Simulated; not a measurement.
# Ga: electron bands, by shell

Gallium (Ga) in the orthorhombic space group Cmce; a = 4.523 Å, b = 7.661 Å and c = 4.524 Å. An r²SCAN calculation by the program (a plane-wave cutoff of 500 eV and 10 × 10 × 8 k-points). The size of the dots shows how much of each state lies on each shell, as shares of the weight projected on atoms.

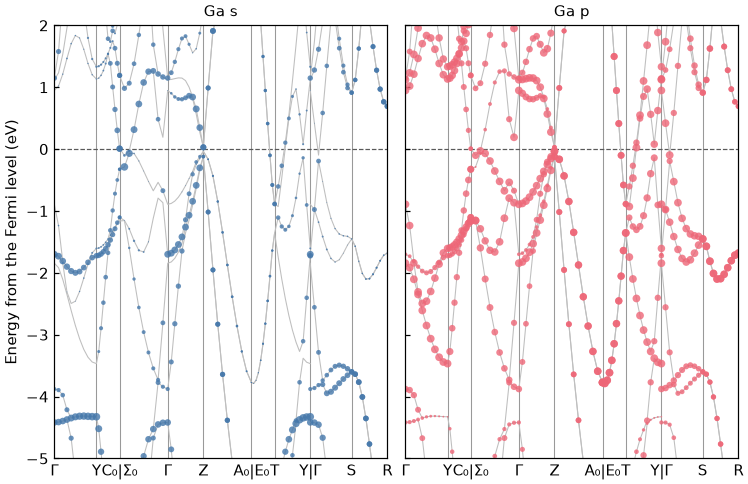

Within 0.3 eV of the Fermi level the states on these lines have 76 % of their weight on Ga p and 24 % on Ga s.

Cost of the run (SCF, bands and DOS, r2SCAN, Ga, 4 atoms, k-mesh 10×10×8, cutoff 500 eV, dense mesh 16×16×14): 75 s of wall time on 2 threads of Arm Neoverse V2, shared host.
